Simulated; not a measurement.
# Electron–phonon coupling in K

K (space group Im3̄m, No. 229), with a = 5.286 Å. Computed with PBE: phonons by linear response on 4 × 4 × 4 wavevectors and couplings interpolated to a 28 × 28 × 28 mesh, at the computed lattice constants.

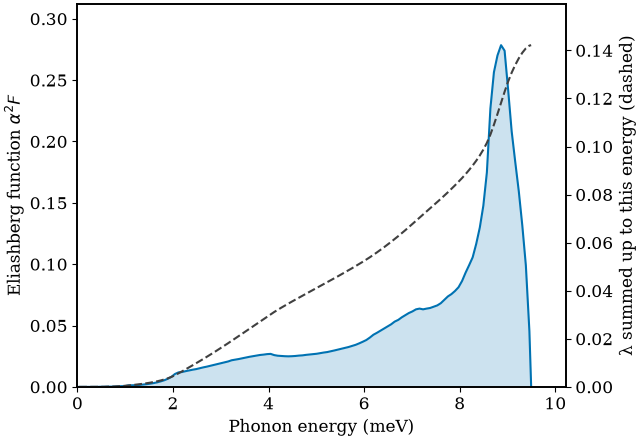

α²F counts the phonons at each energy, weighted by how strongly they scatter electrons at the Fermi level; λ is twice the integral of α²F(ω)/ω. The dashed line ends at λ = 0.14. Half of it comes from phonons under 7.2 meV, although α²F peaks at 8.9 meV: each phonon counts with one over its energy. The logarithmic mean of the phonon energies, weighted by the coupling, is 5.9 meV.

Measured cost: 50 s on 1 × NVIDIA GB200 (shared by up to 2 runs) with 16 threads of Arm Neoverse V2, shared host (DFPT phonons and electron-phonon coupling, PBE, K, 1 atom, k-mesh 16×16×16, cutoff 420 eV, q-mesh 4×4×4, dense mesh 28×28×28).
